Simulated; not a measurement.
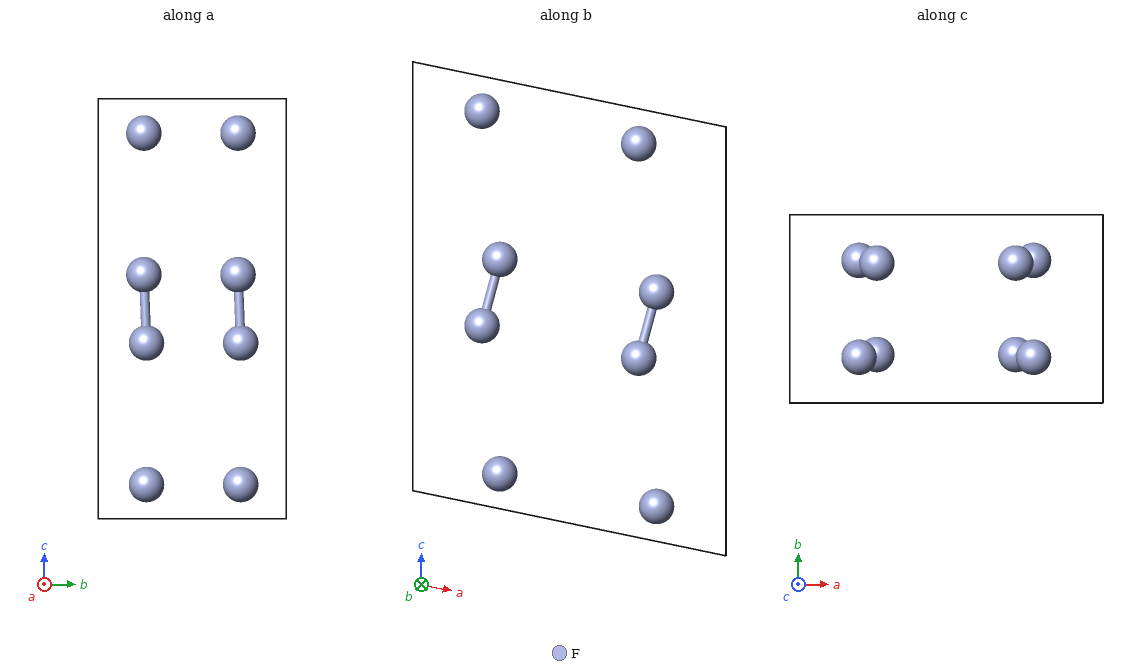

An orthographic ball-and-stick view of the structure, along the a axis, along the b axis and along the c axis. The lines enclose the conventional unit cell; boundary atoms appear with their images.

Treated as bonds: F–F up to 1.63 Å (cut-off distances).

> What is the number of atoms per cell?

8 (fluorine), counting shared atoms by their share.

> State the lattice type.

Base-centred monoclinic.

> Determine the space group.

C2/c (No. 15), with F on 8f.

> Is the bonded network molecular, chain-like, layered or three-dimensional?

The bonds build separate F2 groups.

The starting point was a measured structure from the Crystallography Open Database. Earlier steps of the study may have refined or changed the cell and positions. It was the input of a calculation with the program.
